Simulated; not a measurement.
# C: geometry relaxation (part 1 of 2)

- system: C (8 atoms in the cell)
- method: DFT LDA, scalar-relativistic, plane waves, PAW, PAW set soft_1, no spin polarisation

The structure derives from an entry of the Crystallography Open Database.

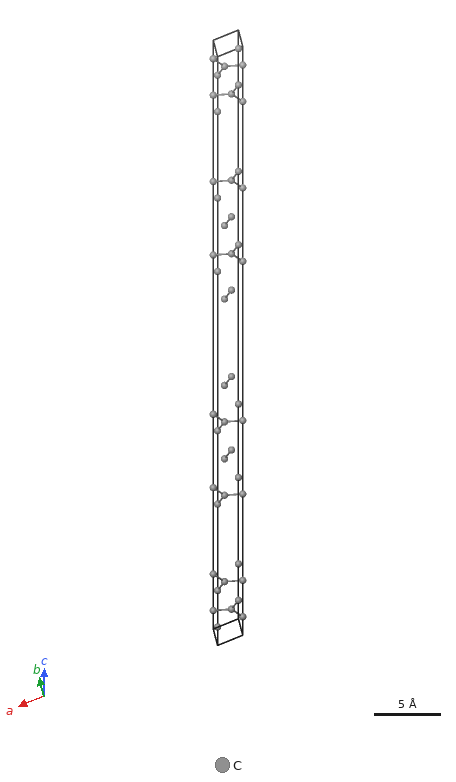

Figure 1. The structure as given in the input (ball-and-stick view of the cell 3 times as large as that of the calculation, set on its symmetry axes, seen at an oblique angle). An atom can appear more than once, as a periodic image.

## Input
```yaml
crystal:
  lattice:
    - [1.2224661644, 0.7057911691, 17.6670101412]
    - [-1.2224661644, 0.7057911691, 17.6670101412]
    - [0.0, -1.4115823382, 17.6670101412]
  atoms:
    - { symbol: C, position: [0.2400238943, 0.2400238943, 0.2400238943] }
    - { symbol: C, position: [0.7599761057, 0.7599761057, 0.7599761057] }
    - { symbol: C, position: [0.0932858326, 0.0932858326, 0.0932858326] }
    - { symbol: C, position: [0.9067141674, 0.9067141674, 0.9067141674] }
    - { symbol: C, position: [0.031427135, 0.031427135, 0.031427135] }
    - { symbol: C, position: [0.968572865, 0.968572865, 0.968572865] }
    - { symbol: C, position: [0.3647483265, 0.3647483265, 0.3647483265] }
    - { symbol: C, position: [0.6352516735, 0.6352516735, 0.6352516735] }
basis:
  ecutwfc: 520.0
kpoints:
  mp_grid: { grid: [18, 18, 18] }
hamiltonian:
  xc: lda
  pseudopotentials: { kind: paw, paw: { folder: soft_1 } }
scf:
  occupations: { method: gaussian, width: 0.1 }
output:
  forces: true
  stress: true
  eigenvalues: true
relax:
  adjacent_minimum: "off"
  f_tol: 0.005
  max_steps: 80
  cell: { stress_tol: 0.05 }
```

Launch command:
```bash
dft run input.yaml --threads 2 --pin off --max-ram 4096MiB --backend cpu --events-out ev --progress --plain --runs-dir out
```

## What the program printed
```
Warning: [file] the record states the generating functional pbe (its physics header spells it `PBE`), which answers neither for hamiltonian.xc's functional nor for the lda family's — results may be inconsistent (PPs are generated against a specific XC)
basis.fft_grid_basis auto: the FFT boxes are laid along the combinations [[1, 0, -1], [0, 1, -1], [0, 0, 1]] of the cell's own vectors, 2.445, 2.445 and 17.723 Å long. The dense box has 20×20×135 points. Along the cell's own vectors, as sized, it would have 135×135×135, 45.56 times as many. Of the 12 symmetry operations that the crystal satisfies within crystal.symmetry.tolerance (time reversal apart; of a slab, those that keep its plane) the dense box along the cell's own vectors carries 12, and the one as laid loses 8 of those. basis.fft_grid_basis: typed keeps the cell's own vectors: state it where this run's energies or levels are differenced outside the engine with another run's, or held beside a run that keeps those vectors.
Engine: dft, aarch64-unknown-linux-gnu
Pseudopotentials: kind: paw
Pseudopotential: C, paw, valence charge 4, recommended cutoff 420 eV (normal), [file]
Functional definition: SPW92
  exchange = slater_x
  correlation = pw_c
Crystal: 8 atoms, lattice volume = 91.459 Å³
Basis set: ecut = 520 eV, 2471 PW (Γ), FFT grids on a1−a3, a2−a3, a3
Bands: 24, of which v1, the nominal top of the filled ones, is band 16 counted from 1 (15 counted from 0)
Symmetry: 12 space group operations
Space group: R-3m (ITA 166), of the structure as read, at distance tolerance 4.5e-5 Å
k-points: 580 of 5832
Non-local potential: C, projectors of the file, l = 0: 2, l = 1: 2, l = 2: 1
PAW form: soft (Blöchl's): semilocal exchange-correlation on the pseudo side does not see the compensation charge
PAW frozen core: C, regenerated for the run's functional, and the local potential with it (the file was generated under x = pbe(κ = 0.804, μ = 0.2195149727645171), c = pbe(β = 0.06672455060314922))
PAW one-centre angular grid: C, 110 points (default); XC on 64 Gauss nodes
Initial density: superposition of atomic densities (chi_scale 0.1, normalization cell)
Initial wavefunctions: pseudopotential atomic-orbital guess
Functional: x = slater, c = lda
SCF iter   1: F=—  HF=-1948.988444 eV  |F-HF|=—  |Δ(HF+E_count)|=         —  Δρ=1.17e-1  dr2=1.10e1  ethr=3.10e-3  ⟨swp⟩=7.2  Hψ=76842  notcnv=0
preconditioner: auto → LDOS  [metal: Δε(μ)=0.054 eV  Ē_g=16.530 eV  σ=0.100 eV  W_gap=0.30  n_scr=12 (ndim 8)  ℏωp=22.0 eV  f_vac=0.239  D(μ)=0.26/eV (n_scr^D=4)  β→1.0]
SCF iter   2: F=—  HF=-1944.927673 eV  |F-HF|=—  |Δ(HF+E_count)|=    4.06e0  Δρ=4.75e-2  dr2=2.27e0  ethr=3.10e-3  ⟨swp⟩=4.0  Hψ=41629  notcnv=0  defer=1912
SCF iter   3: F=—  HF=-1943.893182 eV  |F-HF|=—  |Δ(HF+E_count)|=    1.03e0  Δρ=8.63e-3  dr2=7.38e-2  ethr=3.10e-3  ⟨swp⟩=3.3  Hψ=31646  notcnv=0  defer=2005
SCF iter   4: F=—  HF=-1943.870762 eV  |F-HF|=—  |Δ(HF+E_count)|=   2.24e-2  Δρ=3.66e-3  dr2=1.12e-2  ethr=2.30e-4  ⟨swp⟩=2.2  Hψ=27317  notcnv=0  defer=1991
SCF iter   5: F=—  HF=-1943.867939 eV  |F-HF|=—  |Δ(HF+E_count)|=   2.82e-3  Δρ=7.58e-4  dr2=4.93e-4  ethr=3.51e-5  ⟨swp⟩=2.5  Hψ=21306  notcnv=0  defer=1991
SCF iter   6: F=—  HF=-1943.867844 eV  |F-HF|=—  |Δ(HF+E_count)|=   9.50e-5  Δρ=1.49e-4  dr2=1.52e-5  ethr=1.54e-6  ⟨swp⟩=2.2  Hψ=20698  notcnv=0  defer=1991
SCF iter   7: F=—  HF=-1943.867841 eV  |F-HF|=—  |Δ(HF+E_count)|=   2.61e-6  Δρ=2.66e-5  dr2=6.39e-7  ethr=4.74e-8  ⟨swp⟩=2.0  Hψ=21347  notcnv=0  defer=1991
SCF iter   8: F=-1943.867841 eV  HF=-1943.867841 eV  |F-HF|=2.43e-8  |Δ(HF+E_count)|=   6.54e-8  Δρ=1.07e-5  dr2=5.82e-8  ethr=3.13e-10  ⟨swp⟩=16.9  Hψ=99275  notcnv=0
SCF 1 converged in 8 iterations: F = -1943.867841 eV  dr2 = 5.82e-8
  greatest PAW one-centre occupation: 0.672 electrons in one spin orbital (limit 2), on the C atom at site 5 (counted from 0), in its partial waves of l = 0
relax step   1: F+E_penalty+E_count = -1943.86784140 eV  Δ(F+E_penalty+E_count) = +0.000e0 eV  max|allowed force component| = 1.608e-2 eV/Å  Δτ_max = 0.0000 Å  P = -0.048 GPa  Ω = 91.459 Å³  (8 SCF iters, dr2 threshold 1.00e-7 eV, accepted)
Crystal: 8 atoms, lattice volume = 91.780 Å³
Basis set: ecut = 520 eV, 2489 PW (Γ), FFT grids on a1−a3, a2−a3, a3
Initial density: handed on by an earlier stage of this run
Initial wavefunctions: those handed on with the density
iter 1 solved again at ethr=9.43e-4 eV; its pass at ethr=3.10e-3 eV (dr2=3.02e-1 eV) is discarded
SCF iter   1: F=—  HF=-1943.961502 eV  |F-HF|=—  |Δ(HF+E_count)|=         —  Δρ=1.96e-2  dr2=3.07e-1  ethr=9.43e-4  ⟨swp⟩=1.1  Hψ=86685  notcnv=0
preconditioner: auto → LDOS  [metal: Δε(μ)=0.035 eV  Ē_g=15.454 eV  σ=0.100 eV  W_gap=0.19  n_scr=12 (ndim 8)  ℏωp=21.9 eV  f_vac=0.246  D(μ)=0.28/eV (n_scr^D=4)  β→1.0]
SCF iter   2: F=—  HF=-1944.042851 eV  |F-HF|=—  |Δ(HF+E_count)|=   8.13e-2  Δρ=1.33e-2  dr2=6.10e-1  ethr=9.43e-4  ⟨swp⟩=3.8  Hψ=40695  notcnv=0  defer=722
SCF iter   3: F=—  HF=-1943.864698 eV  |F-HF|=—  |Δ(HF+E_count)|=   1.78e-1  Δρ=1.21e-3  dr2=3.04e-3  ethr=9.43e-4  ⟨swp⟩=2.8  Hψ=24825  notcnv=0  defer=1060
SCF iter   4: F=—  HF=-1943.864047 eV  |F-HF|=—  |Δ(HF+E_count)|=   6.51e-4  Δρ=2.57e-4  dr2=4.39e-5  ethr=9.51e-6  ⟨swp⟩=2.3  Hψ=22887  notcnv=0  defer=1060
SCF iter   5: F=—  HF=-1943.864048 eV  |F-HF|=—  |Δ(HF+E_count)|=   1.72e-6  Δρ=1.07e-4  dr2=1.92e-5  ethr=1.37e-7  ⟨swp⟩=2.3  Hψ=23149  notcnv=0  defer=1072
SCF iter   6: F=—  HF=-1943.864044 eV  |F-HF|=—  |Δ(HF+E_count)|=   4.23e-6  Δρ=1.89e-5  dr2=3.35e-7  ethr=6.00e-8  ⟨swp⟩=2.3  Hψ=19313  notcnv=0  defer=1072
SCF iter   7: F=-1943.864044 eV  HF=-1943.864044 eV  |F-HF|=1.87e-8  |Δ(HF+E_count)|=   6.63e-8  Δρ=6.49e-6  dr2=2.72e-8  ethr=1.51e-10  ⟨swp⟩=12.5  Hψ=82467  notcnv=0
SCF 2 converged in 7 iterations: F = -1943.864044 eV  dr2 = 2.72e-8
relax step   2: F+E_penalty+E_count = -1943.86404403 eV  Δ(F+E_penalty+E_count) = +3.797e-3 eV  max|allowed force component| = 3.766e-2 eV/Å  Δτ_max = 0.0624 Å  P = -0.033 GPa  Ω = 91.780 Å³  energy of the carried Pulay correction = -8.790e-6 eV  (7 SCF iters, dr2 threshold 4.82e-8 eV, rejected (line search))
Crystal: 8 atoms, lattice volume = 92.086 Å³
Basis set: ecut = 520 eV, 2491 PW (Γ), FFT grids on a1−a3, a2−a3, a3
iter 1 solved again at ethr=7.34e-4 eV; its pass at ethr=3.10e-3 eV (dr2=2.35e-1 eV) is discarded
SCF iter   1: F=—  HF=-1943.943882 eV  |F-HF|=—  |Δ(HF+E_count)|=         —  Δρ=1.73e-2  dr2=2.39e-1  ethr=7.34e-4  ⟨swp⟩=1.1  Hψ=84994  notcnv=0  defer=2
preconditioner: auto → LDOS  [metal: Δε(μ)=0.020 eV  Ē_g=15.496 eV  σ=0.100 eV  W_gap=0.11  n_scr=12 (ndim 8)  ℏωp=21.9 eV  f_vac=0.258  D(μ)=0.28/eV (n_scr^D=4)  β→1.0]
SCF iter   2: F=—  HF=-1944.006813 eV  |F-HF|=—  |Δ(HF+E_count)|=   6.29e-2  Δρ=1.16e-2  dr2=4.70e-1  ethr=7.34e-4  ⟨swp⟩=3.7  Hψ=37538  notcnv=0  defer=390
SCF iter   3: F=—  HF=-1943.868573 eV  |F-HF|=—  |Δ(HF+E_count)|=   1.38e-1  Δρ=1.05e-3  dr2=2.16e-3  ethr=7.34e-4  ⟨swp⟩=2.7  Hψ=24876  notcnv=0  defer=865
SCF iter   4: F=—  HF=-1943.868160 eV  |F-HF|=—  |Δ(HF+E_count)|=   4.13e-4  Δρ=2.45e-4  dr2=6.50e-5  ethr=6.77e-6  ⟨swp⟩=2.2  Hψ=23077  notcnv=0  defer=864
SCF iter   5: F=—  HF=-1943.868153 eV  |F-HF|=—  |Δ(HF+E_count)|=   7.06e-6  Δρ=9.85e-5  dr2=1.02e-5  ethr=2.03e-7  ⟨swp⟩=2.3  Hψ=20702  notcnv=0  defer=863
SCF iter   6: F=—  HF=-1943.868152 eV  |F-HF|=—  |Δ(HF+E_count)|=   1.26e-6  Δρ=2.81e-5  dr2=7.27e-7  ethr=3.18e-8  ⟨swp⟩=2.6  Hψ=20982  notcnv=0  defer=863
SCF iter   7: F=—  HF=-1943.868152 eV  |F-HF|=—  |Δ(HF+E_count)|=   1.74e-7  Δρ=5.74e-6  dr2=3.40e-8  ethr=2.27e-9  ⟨swp⟩=2.3  Hψ=20814  notcnv=0  defer=919
SCF iter   8: F=—  HF=-1943.868152 eV  |F-HF|=—  |Δ(HF+E_count)|=   8.53e-9  Δρ=9.14e-7  dr2=6.04e-10  ethr=1.06e-10  ⟨swp⟩=2.2  Hψ=18907  notcnv=0  defer=919
SCF iter   9: F=—  HF=-1943.868152 eV  |F-HF|=—  |Δ(HF+E_count)|=  9.89e-11  Δρ=3.57e-7  dr2=1.11e-10  ethr=1.00e-12  ⟨swp⟩=11.7  Hψ=77640  notcnv=0
SCF iter  10: F=-1943.868152 eV  HF=-1943.868152 eV  |F-HF|=4.55e-13  |Δ(HF+E_count)|=  2.43e-11  Δρ=8.15e-8  dr2=4.08e-12  ethr=1.00e-12  ⟨swp⟩=4.0  Hψ=42328  notcnv=0
SCF 3 converged in 10 iterations: F = -1943.868152 eV  dr2 = 4.08e-12
relax step   3: F+E_penalty+E_count = -1943.86815164 eV  Δ(F+E_penalty+E_count) = -3.102e-4 eV  max|allowed force component| = 6.504e-3 eV/Å  Δτ_max = 0.0105 Å  P = +0.212 GPa  Ω = 92.086 Å³  energy of the carried Pulay correction = -1.711e-5 eV  (10 SCF iters, accepted)
Crystal: 8 atoms, lattice volume = 91.960 Å³
iter 1 solved again at ethr=1.98e-6 eV; its pass at ethr=3.10e-3 eV (dr2=6.34e-4 eV) is discarded
SCF iter   1: F=—  HF=-1943.868478 eV  |F-HF|=—  |Δ(HF+E_count)|=         —  Δρ=9.18e-4  dr2=6.53e-4  ethr=1.98e-6  ⟨swp⟩=2.5  Hψ=78782  notcnv=0
preconditioner: auto → LDOS  [metal: Δε(μ)=0.024 eV  Ē_g=15.470 eV  σ=0.100 eV  W_gap=0.14  n_scr=12 (ndim 8)  ℏωp=21.9 eV  f_vac=0.256  D(μ)=0.28/eV (n_scr^D=4)  β→1.0]
SCF iter   2: F=—  HF=-1943.868556 eV  |F-HF|=—  |Δ(HF+E_count)|=   7.78e-5  Δρ=5.61e-4  dr2=1.06e-3  ethr=1.98e-6  ⟨swp⟩=2.4  Hψ=22252  notcnv=0
SCF iter   3: F=—  HF=-1943.868278 eV  |F-HF|=—  |Δ(HF+E_count)|=   2.78e-4  Δρ=8.75e-5  dr2=1.17e-5  ethr=1.98e-6  ⟨swp⟩=2.0  Hψ=19446  notcnv=0
SCF iter   4: F=—  HF=-1943.868275 eV  |F-HF|=—  |Δ(HF+E_count)|=   3.16e-6  Δρ=3.43e-5  dr2=1.75e-6  ethr=3.64e-8  ⟨swp⟩=2.4  Hψ=22913  notcnv=0
SCF iter   5: F=-1943.868275 eV  HF=-1943.868275 eV  |F-HF|=6.40e-9  |Δ(HF+E_count)|=   4.74e-7  Δρ=7.31e-6  dr2=2.32e-8  ethr=9.03e-10  ⟨swp⟩=7.5  Hψ=67413  notcnv=0
the search or the solves at the SCF's close seem to have found levels that the self-consistency loop had missed (the run counts 1). By its estimate they hold under 1e-12 electrons; where the run keeps them, the occupations were computed again with them
SCF 4 converged in 5 iterations: F = -1943.868275 eV  dr2 = 2.32e-8
relax step   4: F+E_penalty+E_count = -1943.86827473 eV  Δ(F+E_penalty+E_count) = -1.231e-4 eV  max|allowed force component| = 1.464e-3 eV/Å  Δτ_max = 0.0039 Å  P = -0.036 GPa  Ω = 91.960 Å³  energy of the carried Pulay correction = -1.369e-5 eV  (5 SCF iters, dr2 threshold 2.89e-7 eV, accepted)
Crystal: 8 atoms, lattice volume = 91.953 Å³
iter 1 solved again at ethr=1.04e-6 eV; its pass at ethr=3.10e-3 eV (dr2=3.32e-4 eV) is discarded
SCF iter   1: F=—  HF=-1943.868393 eV  |F-HF|=—  |Δ(HF+E_count)|=         —  Δρ=6.63e-4  dr2=3.40e-4  ethr=1.04e-6  ⟨swp⟩=1.5  Hψ=67612  notcnv=0
preconditioner: auto → LDOS  [metal: Δε(μ)=0.024 eV  Ē_g=15.471 eV  σ=0.100 eV  W_gap=0.13  n_scr=12 (ndim 8)  ℏωp=21.9 eV  f_vac=0.256  D(μ)=0.28/eV (n_scr^D=4)  β→1.0]
SCF iter   2: F=—  HF=-1943.868408 eV  |F-HF|=—  |Δ(HF+E_count)|=   1.49e-5  Δρ=3.91e-4  dr2=5.13e-4  ethr=1.04e-6  ⟨swp⟩=2.2  Hψ=23221  notcnv=0
SCF iter   3: F=—  HF=-1943.868279 eV  |F-HF|=—  |Δ(HF+E_count)|=   1.29e-4  Δρ=5.75e-5  dr2=4.48e-6  ethr=1.04e-6  ⟨swp⟩=2.0  Hψ=19295  notcnv=0
SCF iter   4: F=—  HF=-1943.868280 eV  |F-HF|=—  |Δ(HF+E_count)|=   1.04e-6  Δρ=3.11e-5  dr2=7.20e-7  ethr=1.40e-8  ⟨swp⟩=2.0  Hψ=22573  notcnv=0
SCF iter   5: F=—  HF=-1943.868280 eV  |F-HF|=—  |Δ(HF+E_count)|=   1.94e-7  Δρ=5.89e-6  dr2=1.60e-8  ethr=2.25e-9  ⟨swp⟩=2.1  Hψ=21357  notcnv=0
SCF iter   6: F=-1943.868280 eV  HF=-1943.868280 eV  |F-HF|=3.09e-10  |Δ(HF+E_count)|=   1.44e-9  Δρ=6.13e-7  dr2=4.06e-10  ethr=2.05e-11  ⟨swp⟩=5.2  Hψ=48875  notcnv=0
SCF 5 converged in 6 iterations: F = -1943.868280 eV  dr2 = 4.06e-10
relax step   5: F+E_penalty+E_count = -1943.86827953 eV  Δ(F+E_penalty+E_count) = -4.807e-6 eV  max|allowed force component| = 2.274e-4 eV/Å  Δτ_max = 0.0022 Å  P = -0.000 GPa  Ω = 91.953 Å³  energy of the carried Pulay correction = -1.350e-5 eV  (6 SCF iters, dr2 threshold 6.58e-9 eV, accepted)
Initial wavefunctions: pseudopotential atomic-orbital guess (no wavefunctions were taken with the density)
iter 1 solved again at ethr=1.70e-7 eV; its pass at ethr=3.10e-3 eV (dr2=5.45e-5 eV) is discarded
SCF iter   1: F=—  HF=-1943.868290 eV  |F-HF|=—  |Δ(HF+E_count)|=         —  Δρ=2.58e-6  dr2=1.00e-9  ethr=1.70e-7  ⟨swp⟩=3.6  Hψ=116767  notcnv=0
eigensolver tolerance schedule: the retry pair's looser diagonalisation over-reported the residual by 54334.72 of it (diagonalisation noise at an unbounded share of the residual, at the tolerance the schedule requests for it); recorded, not acted on — ethr = c·dr2/N_el stays at c = 1.0e-1
SCF iter   2: F=—  HF=-1943.868291 eV  |F-HF|=—  |Δ(HF+E_count)|=   2.05e-7  Δρ=7.47e-7  dr2=1.47e-9  ethr=3.13e-12  ⟨swp⟩=3.9  Hψ=35818  notcnv=0
SCF iter   3: F=—  HF=-1943.868291 eV  |F-HF|=—  |Δ(HF+E_count)|=  3.97e-10  Δρ=2.61e-7  dr2=1.19e-10  ethr=3.13e-12  ⟨swp⟩=2.1  Hψ=21134  notcnv=0
SCF iter   4: F=-1943.868291 eV  HF=-1943.868291 eV  |F-HF|=5.91e-12  |Δ(HF+E_count)|=  2.77e-11  Δρ=5.96e-8  dr2=9.07e-12  ethr=1.00e-12  ⟨swp⟩=9.2  Hψ=62285  notcnv=0
SCF 6 converged in 4 iterations: F = -1943.868291 eV  dr2 = 9.07e-12
relax step   6: F+E_penalty+E_count = -1943.86829069 eV  Δ(F+E_penalty+E_count) = -1.116e-5 eV  max|allowed force component| = 2.429e-4 eV/Å  Δτ_max = 0.0000 Å  P = -0.000 GPa  Ω = 91.953 Å³  stress off target by 6.26e-4 GPa  SCF on the basis re-selected at this cell (its energy is not comparable with the rows above)  (4 SCF iters)
```

Cost: a run of the LDA cell relaxation behind this (8 atoms in its input) needed 13 min (wall time) on 2 threads of Arm Neoverse N1, with a peak memory of 1.1 GiB. The host was shared, and the program was a development build.
